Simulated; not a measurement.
## Br_O (+1) in a 54-atom cell of MgO (Fm-3m)

Aim: the structure, spin and electronic states of Br_O in MgO (Fm-3m) with charge +1. The model is a cell of 54 host atoms with 1 O taken out and 1 Br put in.

Method: plane-wave PAW DFT, r2SCAN; relaxation and single points of a defect supercell at fixed charge in a uniform background.

### Step 1. Set-up

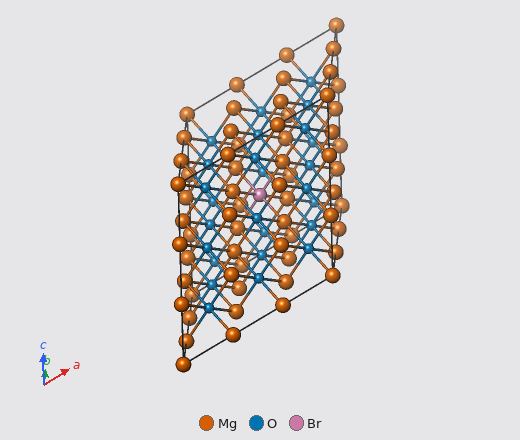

The cell as given, slightly off an axis (magnesium orange, oxygen blue, bromine pink). Bonds to atoms that aren't drawn are left out. Some periodic images of atoms are drawn too.

The cell holds 54 atoms: 27 Mg, 26 O and 1 Br. Cell: a = 8.925 Å, b = 8.925 Å, c = 8.925 Å, α = 60.0°, β = 60.0°, γ = 60.0°. It derives from MgO (space group Fm-3m). Nearest the centre at fractional (0.500, 0.500, 0.500): Br28 at 0.00 Å, Mg51 at 2.10 Å, Mg47 at 2.10 Å, Mg35 at 2.10 Å, Mg45 at 2.10 Å, Mg29 at 2.10 Å, Mg33 at 2.10 Å, O30 at 2.98 Å. The cell carries charge +1.

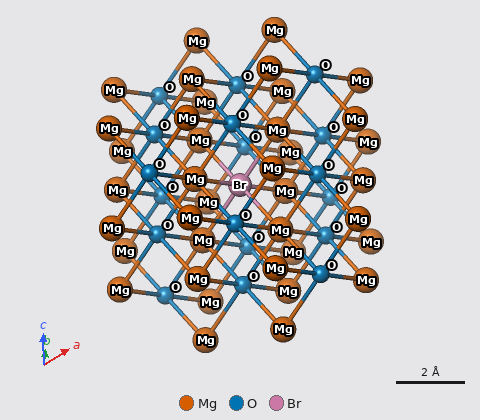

The atoms within 5 Å of the centre.

The host's dielectric constants go in as inputs: 3.24 for the electrons alone, 10.37 with the ions, from a response run on this crystal (DFPT, PBEsol) at that run's own cell.

The cell's shortest repeat is 8.9 Å.

### Step 2. Geometry, r2SCAN

Each atom starts 0.05 Å or so off its site in a random direction: a symmetric start keeps its symmetry, and would miss off-centre moves and Jahn–Teller distortions. Forces are taken at one point at (¼, ¼, ¼). The cell holds 1 electron fewer than the neutral one, with a uniform background that keeps it neutral on the whole.

qp1.relax/input.yaml reads:

```yaml
crystal:
  lattice:
    - [0.0, 6.31124291, 6.31124291]
    - [6.31124291, 0.0, 6.31124291]
    - [6.31124291, 6.31124291, 0.0]
  atoms:
    - { symbol: Mg, position: [0.0, 0.0, 0.0] }
    - { symbol: O, position: [0.16666667, 0.16666667, 0.16666667] }
    - { symbol: Mg, position: [0.0, 0.0, 0.33333333] }
    - { symbol: O, position: [0.16666667, 0.16666667, 0.5] }
    - { symbol: Mg, position: [0.0, 0.0, 0.66666667] }
    - { symbol: O, position: [0.16666667, 0.16666667, 0.83333333] }
    - { symbol: Mg, position: [0.0, 0.33333333, 0.0] }
    - { symbol: O, position: [0.16666667, 0.5, 0.16666667] }
    - { symbol: Mg, position: [0.0, 0.33333333, 0.33333333] }
    - { symbol: O, position: [0.16666667, 0.5, 0.5] }
    - { symbol: Mg, position: [0.0, 0.33333333, 0.66666667] }
    - { symbol: O, position: [0.16666667, 0.5, 0.83333333] }
    - { symbol: Mg, position: [0.0, 0.66666667, 0.0] }
    - { symbol: O, position: [0.16666667, 0.83333333, 0.16666667] }
    - { symbol: Mg, position: [0.0, 0.66666667, 0.33333333] }
    - { symbol: O, position: [0.16666667, 0.83333333, 0.5] }
    - { symbol: Mg, position: [0.0, 0.66666667, 0.66666667] }
    - { symbol: O, position: [0.16666667, 0.83333333, 0.83333333] }
    - { symbol: Mg, position: [0.33333333, 0.0, 0.0] }
    - { symbol: O, position: [0.5, 0.16666667, 0.16666667] }
    - { symbol: Mg, position: [0.33333333, 0.0, 0.33333333] }
    - { symbol: O, position: [0.5, 0.16666667, 0.5] }
    - { symbol: Mg, position: [0.33333333, 0.0, 0.66666667] }
    - { symbol: O, position: [0.5, 0.16666667, 0.83333333] }
    - { symbol: Mg, position: [0.33333333, 0.33333333, 0.0] }
    - { symbol: O, position: [0.5, 0.5, 0.16666667] }
    - { symbol: Mg, position: [0.33333333, 0.33333333, 0.33333333] }
    - { symbol: Br, position: [0.5, 0.5, 0.5] }
    - { symbol: Mg, position: [0.33333333, 0.33333333, 0.66666667] }
    - { symbol: O, position: [0.5, 0.5, 0.83333333] }
    - { symbol: Mg, position: [0.33333333, 0.66666667, 0.0] }
    - { symbol: O, position: [0.5, 0.83333333, 0.16666667] }
    - { symbol: Mg, position: [0.33333333, 0.66666667, 0.33333333] }
    - { symbol: O, position: [0.5, 0.83333333, 0.5] }
    - { symbol: Mg, position: [0.33333333, 0.66666667, 0.66666667] }
    - { symbol: O, position: [0.5, 0.83333333, 0.83333333] }
    - { symbol: Mg, position: [0.66666667, 0.0, 0.0] }
    - { symbol: O, position: [0.83333333, 0.16666667, 0.16666667] }
    - { symbol: Mg, position: [0.66666667, 0.0, 0.33333333] }
    - { symbol: O, position: [0.83333333, 0.16666667, 0.5] }
    - { symbol: Mg, position: [0.66666667, 0.0, 0.66666667] }
    - { symbol: O, position: [0.83333333, 0.16666667, 0.83333333] }
    - { symbol: Mg, position: [0.66666667, 0.33333333, 0.0] }
    - { symbol: O, position: [0.83333333, 0.5, 0.16666667] }
    - { symbol: Mg, position: [0.66666667, 0.33333333, 0.33333333] }
    - { symbol: O, position: [0.83333333, 0.5, 0.5] }
    - { symbol: Mg, position: [0.66666667, 0.33333333, 0.66666667] }
    - { symbol: O, position: [0.83333333, 0.5, 0.83333333] }
    - { symbol: Mg, position: [0.66666667, 0.66666667, 0.0] }
    - { symbol: O, position: [0.83333333, 0.83333333, 0.16666667] }
    - { symbol: Mg, position: [0.66666667, 0.66666667, 0.33333333] }
    - { symbol: O, position: [0.83333333, 0.83333333, 0.5] }
    - { symbol: Mg, position: [0.66666667, 0.66666667, 0.66666667] }
    - { symbol: O, position: [0.83333333, 0.83333333, 0.83333333] }
  host:
    repeats: [3, 3, 3]
    atoms:
      - { symbol: Mg, position: [0.0, 0.0, 0.0] }
      - { symbol: O, position: [0.5, 0.5, 0.5] }
total_charge: 1
basis:
  ecutwfc: 500
  xc_grid: 2
hamiltonian:
  xc: r2scan
  pseudopotentials: { kind: paw, paw: { folder: soft_1 } }
kpoints:
  mp_grid: { grid: [1, 1, 1], shift: [0.25, 0.25, 0.25] }
scf:
  occupations: { method: fixed }
  max_iter: 80
output:
  forces: true
  charged_corrections:
    epsilon: 3.24
    static_epsilon: 10.37
    defect_position: [0.5, 0.5, 0.5]
relax:
  f_tol: 0.02
  max_steps: 80
  random_displacement: { amplitude: 0.05, seed: 2795 }
checkpoint:
  write: "../qp1.relax.run"
  compress: false
  write_wavefunctions: true
  write_every: 100000
```

Command:

```console
dft run input.yaml --threads 4 --pin off --max-ram 7536MiB --backend cpu --events-out ev --progress --plain --runs-dir out
```

Numbers of over 12 decimals in the logs are rounded to 6 here.

Output:

```text
[... repeated set-up lines and file paths are left out, and long positions are rounded to six places ...]
Engine: dft, aarch64-unknown-linux-gnu
Pseudopotentials: kind: paw
Pseudopotential: Mg, paw, valence charge 10, recommended cutoff 500 eV (meta_gga), soft_1/Mg.paw
Pseudopotential: O, paw, valence charge 6, recommended cutoff 500 eV (meta_gga), soft_1/O.paw
Pseudopotential: Br, paw, valence charge 7, recommended cutoff 500 eV (meta_gga), soft_1/Br.paw
Functional definition: r2SCAN
  parameter k0 = 0.174
  parameter k1 = 0.065
  parameter a1 = 4.9479
  exchange = r2scan_x(k0 = k0, k1 = k1, a1 = a1)
  correlation = r2scan_c
Crystal: 54 atoms, lattice volume = 502.776 Å³
Basis set: ecut = 500 eV, 12675 PW (Γ), exchange–correlation on 144×144×144 points (8 copies of the dense FFT grid, shifted against one another)
Bands: 270, of which v1, the nominal top of the filled ones, is band 216 counted from 1 (215 counted from 0)
Symmetry: 1 space group operations
k-points: 1
Non-local potential: Mg, projectors of the file, l = 0: 3, l = 1: 2, l = 2: 1
Non-local potential: O, projectors of the file, l = 0: 2, l = 1: 2, l = 2: 1
Non-local potential: Br, projectors of the file, l = 0: 2, l = 1: 2, l = 2: 2
PAW form: soft (Blöchl's): semilocal exchange-correlation on the pseudo side does not see the compensation charge
PAW frozen core: Mg, regenerated for the run's functional (the file was generated under x = pbe(κ = 0.804, μ = 0.219515), c = pbe(β = 0.066725))
PAW frozen core: O, regenerated for the run's functional (the file was generated under x = pbe(κ = 0.804, μ = 0.219515), c = pbe(β = 0.066725))
PAW frozen core: Br, regenerated for the run's functional (the file was generated under x = pbe(κ = 0.804, μ = 0.219515), c = pbe(β = 0.066725))
PAW one-centre angular grid: Mg, 302 points (default); XC on 224 Gauss nodes
PAW one-centre angular grid: O, 302 points (default); XC on 160 Gauss nodes
PAW one-centre angular grid: Br, 302 points (default); XC on 160 Gauss nodes
Initial density: superposition of atomic densities (chi_scale 0.1, normalization cell, long waves kept (reshape's long-wave potential 0.06 eV rms))
Initial wavefunctions: pseudopotential atomic-orbital guess
Functional: x = r2scan, c = r2scan; τ floored in thin density (d = 2e-4 eV/Å³)
SCF iter   1: F=—  HF=-69668.364487 eV  |F-HF|=—  |Δ(HF+E_count)|=         —  Δρ=8.43e-2  dr2=1.99e1  dr2_τ=1.95e0  ethr=3.10e-3  ⟨swp⟩=5.0  Hψ=780  notcnv=0  defer=52
preconditioner: auto → Resta (q_TF=auto, 2.660 Å⁻¹)  ε∞=3.0  [insulator: Δε(μ)=5.549 eV  Ē_g=17.078 eV  n_scr=168 (ndim 8)  ℏωp=24.3 eV  f_vac=0.000  ε∞_Penn≈3.0]
SCF iter   2: F=—  HF=-69674.666899 eV  |F-HF|=—  |Δ(HF+E_count)|=    6.30e0  Δρ=4.27e-2  dr2=5.73e0  dr2_τ=2.76e-1  ethr=3.10e-3  ⟨swp⟩=3.0  Hψ=483  notcnv=0  defer=50
SCF iter   3: F=—  HF=-69678.401425 eV  |F-HF|=—  |Δ(HF+E_count)|=    3.73e0  Δρ=8.86e-3  dr2=2.46e-1  dr2_τ=2.10e-2  ethr=1.33e-3  ⟨swp⟩=3.0  Hψ=476  notcnv=0  defer=52
SCF iter   4: F=—  HF=-69678.606360 eV  |F-HF|=—  |Δ(HF+E_count)|=   2.05e-1  Δρ=2.13e-3  dr2=1.66e-2  dr2_τ=1.97e-3  ethr=5.69e-5  ⟨swp⟩=2.0  Hψ=398  notcnv=0  defer=52
SCF iter   5: F=—  HF=-69678.607107 eV  |F-HF|=—  |Δ(HF+E_count)|=   7.47e-4  Δρ=7.91e-4  dr2=1.74e-3  dr2_τ=2.16e-4  ethr=3.85e-6  ⟨swp⟩=3.0  Hψ=330  notcnv=0  defer=52
SCF iter   6: F=—  HF=-69678.609027 eV  |F-HF|=—  |Δ(HF+E_count)|=   1.92e-3  Δρ=1.62e-4  dr2=8.09e-5  dr2_τ=7.54e-6  ethr=4.02e-7  ⟨swp⟩=2.0  Hψ=330  notcnv=0  defer=52
SCF iter   7: F=-69678.609096 eV  HF=-69678.609094 eV  |F-HF|=1.65e-6  |Δ(HF+E_count)|=   6.66e-5  Δρ=4.32e-5  dr2=5.36e-6  dr2_τ=8.63e-7  ethr=2.31e-9  ⟨swp⟩=4.0  Hψ=814  notcnv=0
SCF 1 converged in 7 iterations: F = -69678.609096 eV  dr2 = 5.36e-6
  greatest PAW one-centre occupation: 1.000 electrons in one spin orbital (limit 2), on the Mg atom at site 46 (counted from 0), in its partial waves of l = 0
relax step   1: F+E_penalty+E_count = -69678.60909553 eV  Δ(F+E_penalty+E_count) = +0.000e0 eV  max|allowed force component| = 8.479e0 eV/Å  Δτ_max = 0.0000 Å  (7 SCF iters, dr2 threshold 1.00e-5 eV, accepted)
[... the SCF cycles and remarks between the steps are left out from here to the last step ...]
relax step   2: F+E_penalty+E_count = -69683.16003054 eV  Δ(F+E_penalty+E_count) = -4.551e0 eV  max|allowed force component| = 1.954e0 eV/Å  Δτ_max = 0.1963 Å  (6 SCF iters, dr2 threshold 1.00e-4 eV, accepted)
relax step   3: F+E_penalty+E_count = -69683.84120373 eV  Δ(F+E_penalty+E_count) = -6.812e-1 eV  max|allowed force component| = 2.428e-1 eV/Å  Δτ_max = 0.0952 Å  (6 SCF iters, dr2 threshold 1.00e-4 eV, accepted)
relax step   4: F+E_penalty+E_count = -69683.88267572 eV  Δ(F+E_penalty+E_count) = -4.147e-2 eV  max|allowed force component| = 5.114e-2 eV/Å  Δτ_max = 0.0221 Å  (6 SCF iters, dr2 threshold 3.68e-6 eV, accepted)
SCF iter   1: F=—  HF=-69683.882625 eV  |F-HF|=—  |Δ(HF+E_count)|=         —  Δρ=2.03e-4  dr2=1.07e-4  dr2_τ=1.22e-3  ethr=3.21e-7  ⟨swp⟩=4.0  Hψ=559  notcnv=0  defer=52
SCF iter   2: F=—  HF=-69683.882613 eV  |F-HF|=—  |Δ(HF+E_count)|=   1.17e-5  Δρ=1.08e-4  dr2=2.89e-5  dr2_τ=2.73e-6  ethr=2.49e-8  ⟨swp⟩=2.0  Hψ=477  notcnv=0  defer=52
SCF iter   3: F=—  HF=-69683.883193 eV  |F-HF|=—  |Δ(HF+E_count)|=   5.79e-4  Δρ=2.63e-5  dr2=2.29e-6  dr2_τ=4.93e-7  ethr=6.68e-9  ⟨swp⟩=2.0  Hψ=437  notcnv=0  defer=49
SCF iter   4: F=—  HF=-69683.883193 eV  |F-HF|=—  |Δ(HF+E_count)|=   3.89e-7  Δρ=7.48e-6  dr2=1.45e-7  dr2_τ=1.90e-8  ethr=5.30e-10  ⟨swp⟩=2.0  Hψ=437  notcnv=0  defer=49
SCF iter   5: F=-69683.883193 eV  HF=-69683.883193 eV  |F-HF|=1.22e-9  |Δ(HF+E_count)|=   5.93e-8  Δρ=2.62e-6  dr2=2.48e-8  dr2_τ=1.92e-9  ethr=2.31e-11  ⟨swp⟩=4.0  Hψ=709  notcnv=0
SCF 5 converged in 5 iterations: F = -69683.883193 eV  dr2 = 2.48e-8
relax step   5: F+E_penalty+E_count = -69683.88319309 eV  Δ(F+E_penalty+E_count) = -5.174e-4 eV  max|allowed force component| = 1.041e-2 eV/Å  Δτ_max = 0.0021 Å  (5 SCF iters, accepted)
NSCF: frozen V_eff on 1 k-points
the band table was solved once a step of the walk had ended and its energy, with any forces and stress, was formed, with the checks that follow a solve (1135 applications of the Hamiltonian). They found nothing against the state; [...]
iter 1 solved again at ethr=5.73e-12 eV; its pass at ethr=3.10e-3 eV (dr2=2.47e-8 eV) is discarded
SCF iter   1: F=—  HF=-69683.883193 eV  |F-HF|=—  |Δ(HF+E_count)|=         —  Δρ=2.62e-6  dr2=2.48e-8  dr2_τ=1.91e-9  ethr=5.73e-12  ⟨swp⟩=1.0  Hψ=751  notcnv=0
SCF iter   2: F=-69683.883193 eV  HF=-69683.883193 eV  |F-HF|=1.15e-9  |Δ(HF+E_count)|=   2.79e-9  Δρ=1.47e-6  dr2=8.22e-9  dr2_τ=4.71e-10  ethr=5.73e-12  ⟨swp⟩=3.0  Hψ=598  notcnv=0
SCF 6 converged in 2 iterations: F = -69683.883193 eV  dr2 = 8.22e-9
NSCF: frozen V_eff on 1 k-points
the band table was solved once a step of the walk had ended and its energy, with any forces and stress, was formed, with the checks that follow a solve (795 applications of the Hamiltonian). They found nothing against the state; [...]
SCF converged after 2 iterations
Free energy (F): -69683.883193 eV
Harris-Foulkes:  -69683.883193 eV  (|F-HF|=1.15e-9)
Internal energy: -69683.883193 eV  (E = F + TS)
E sigma→0 (E₀):  -69683.883193 eV
Fermi energy:    8.084366 eV
--- Per-component energies (eV) ---
  E_band       = -8287.592971
  E_kinetic    = 6577.776651
  E_local      = -45682.981309  (includes V_loc(G=0)·N_el)
  E_nonlocal   = 6660.997495
  E_hartree    = 15253.485392
  E_xc         = -2778.223762
  E_vxc        = -3854.776072  (∫ρ·V_xc dr)
  E_paw        = -14838.259026  (= ΣΔE_a)
  E_vpaw       = -2738.606851  (= ΣTr[D̂ρ^β])
  E_aug_tail   = 0.007060  (compensation charges beyond the density's cutoff)
  E_vtau       = 243.020452  (kinetic-family band-sum trace: ∫τ·v_τ [+ j·A + Jᵃ·Aᵃ] dr)
  E_ewald      = -34874.989415
  E_core_change = -1.696280  (= ΣΔE_core)
  E_smearing   = -0.000000  (= −TS)
  E_closure    = 0.000000  (closes the sum)
  E_deformation_potential = 18.691863  (in the stress; not in F)
  Σ components = -69683.883193   (vs F -69683.883193, Δ=0.00e0)
--- Forces (eV/Å), atoms counted from 1 ---
  atom   1  Mg     0.00078515    -0.00019389     0.00063471
  atom   2  O      0.00005720    -0.00046113     0.00020547
  [... 9 atoms left out ...]
  atom  12  O     -0.00130996     0.00019009     0.00183441
  [... 15 atoms left out ...]
  atom  28  Br     0.00057981    -0.00010583     0.00027877
  atom  29  Mg    -0.00000140     0.00089313    -0.00665704
  atom  30  O     -0.00086280    -0.00093426    -0.00023708
  [... 1 atom left out ...]
  atom  32  O      0.00034142     0.00229105    -0.00226451
  atom  33  Mg     0.00129994    -0.00624776     0.00065509
  [... 1 atom left out ...]
  atom  35  Mg     0.01089906     0.00016439     0.00040696
  [... 9 atoms left out ...]
  atom  45  Mg    -0.00966448    -0.00087752     0.00024896
  [... 1 atom left out ...]
  atom  47  Mg     0.00041736     0.00585142    -0.00018267
  [... 3 atoms left out ...]
  atom  51  Mg     0.00201302    -0.00094301     0.00719930
  [... 3 atoms left out ...]
  max |Σ_I F_I| component: 4.00e-2 eV/Å
--- Charged-cell corrections in eV (Makov–Payne, q = +1.000 e, ε = 10.370) ---
  F (periodic)     = -69683.883193  (uncorrected; the corrections below are reported, never added to it)
  E_corr1          = +0.252188  (monopole, q²α_M/2εL)
  F Makov-Payne    = -69683.631005  (F + E_corr1; no measured alignment; for a localised charge, not one spread in a band: unchecked)
  no potential alignment in this run, which stands beside a crystal: run the host's input off dft write-host-input, and read the two finished runs by dft place-levels (neither reads a slab, a wire or a sheet, whose cell leaves a vacuum)
--- Band table (eV) ---
  k-point 0: bands = ["-67.1372", "-67.1366", "-67.1365", "-67.1362", [... 262 left out ...] "21.5683", "21.5685", "21.6218", "21.7544"]
--- Relaxed structure (5 steps of the walk, 5 accepted, 0 SCFs on fresh bases) ---
  F+E_penalty+E_count = -69683.88319309 eV   max|allowed force component| = 1.041e-2 eV/Å
  atoms:
    - { symbol: Mg, position: [-0.000335, 0.000734, 0.000277] }
    - { symbol: O, position: [0.165969, 0.167067, 0.166598] }
    [... 9 atoms left out ...]
    - { symbol: O, position: [0.164812, 0.500743, 0.835128] }
    [... 15 atoms left out ...]
    - { symbol: Br, position: [0.499673, 0.500720, 0.500274] }
    - { symbol: Mg, position: [0.313716, 0.314810, 0.686189] }
    - { symbol: O, position: [0.499683, 0.500763, 0.835070] }
    [... 1 atom left out ...]
    - { symbol: O, position: [0.499660, 0.835609, 0.165423] }
    - { symbol: Mg, position: [0.313740, 0.686644, 0.314328] }
    [... 1 atom left out ...]
    - { symbol: Mg, position: [0.313786, 0.686665, 0.686177] }
    [... 9 atoms left out ...]
    - { symbol: Mg, position: [0.685572, 0.314795, 0.314364] }
    [... 1 atom left out ...]
    - { symbol: Mg, position: [0.685601, 0.314835, 0.686223] }
    [... 3 atoms left out ...]
    - { symbol: Mg, position: [0.685611, 0.686655, 0.314372] }
    [... 3 atoms left out ...]
```

Run time: 65 s. Hardware: 4 threads of Arm Neoverse V1, shared host; peak memory 1.5 GiB.

Step by step:

| step | energy less that of the first step (eV) | largest force component (eV/Å) |
| --- | --- | --- |
| 1 | 0.0000 | 8.4791 |
| 2 | -4.5509 | 1.9539 |
| 3 | -5.2321 | 0.2428 |
| 4 | -5.2736 | 0.0511 |
| 5 | -5.2741 | 0.0104 |

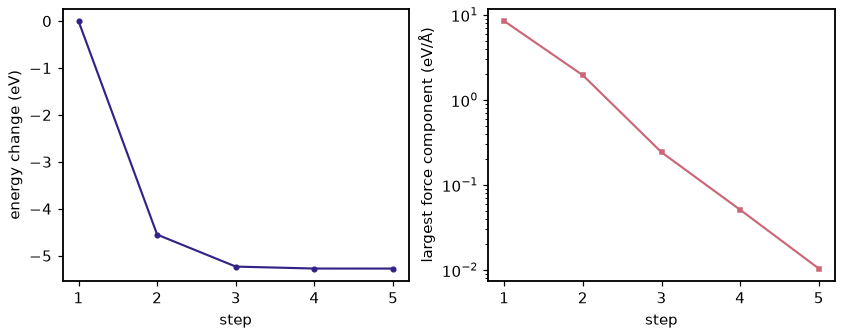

Energy and largest force along the relaxation.

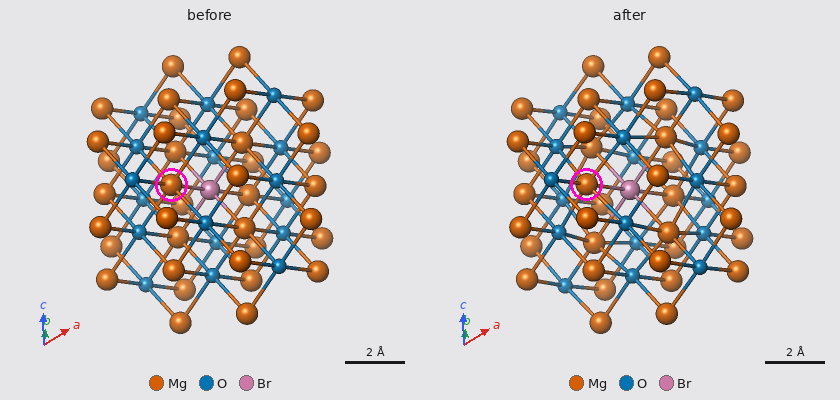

Before and after: the atoms that start within 5 Å of the centre. Mg29, which moves most, is ringed if it is among them.

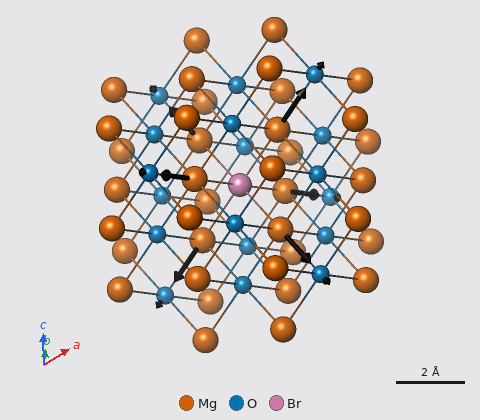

Displacements in the relaxation from the typed sites near the centre, exaggerated, the mean shift taken out; the longest in the cell stands for 0.24 Å.

The atoms that moved most (Å, from the sites as typed, ahead of the random displacement, the mean shift of all atoms taken out):

| atom | dx | dy | dz | length |
| --- | --- | --- | --- | --- |
| Mg29 | 0.000 | 0.000 | -0.243 | 0.243 |
| Mg47 | 0.000 | 0.243 | 0.000 | 0.243 |
| Mg33 | 0.000 | -0.243 | 0.000 | 0.243 |
| Mg45 | -0.243 | 0.000 | 0.000 | 0.243 |
| Mg51 | 0.000 | 0.000 | 0.243 | 0.243 |
| Mg35 | 0.243 | 0.000 | 0.000 | 0.243 |
| O6 | 0.000 | 0.000 | -0.052 | 0.052 |
| O14 | 0.000 | -0.052 | 0.000 | 0.052 |

The largest force component ends at 0.0104 eV/Å, within the tolerance of 0.02 eV/Å. The energy fell by 5.27 eV, counted from the randomly displaced start.

Neighbours of Br28 at the end:

| atom | distance (Å) |
| --- | --- |
| Mg45 | 2.347 |
| Mg35 | 2.347 |
| Mg29 | 2.347 |
| Mg51 | 2.347 |
| Mg47 | 2.347 |
| Mg33 | 2.347 |
| O22 | 2.988 |
| O26 | 2.988 |
| O10 | 2.988 |
| O46 | 2.988 |
| O30 | 2.988 |
| O34 | 2.989 |
| O40 | 2.989 |
| O44 | 2.989 |
| O24 | 2.989 |
| O12 | 2.989 |

(Continued in part 2 of 2.)

[Logs are printed without paths, hosts, clocks, repeated set-up lines and the standing remarks that a program may print on its own settings, such as how far it seeks lower states.]

[Hosts, paths, dates, database ids (printed as entryN), source tags and the programs' standing remarks are cut or masked in the printed files.]

[A defect's name tells the site on which it was built; relaxed atoms can leave that site.]

[For some hosts the program warned that the k-mesh of the response run may be too coarse for force constants and the static dielectric constant; such warnings are not shown here.]
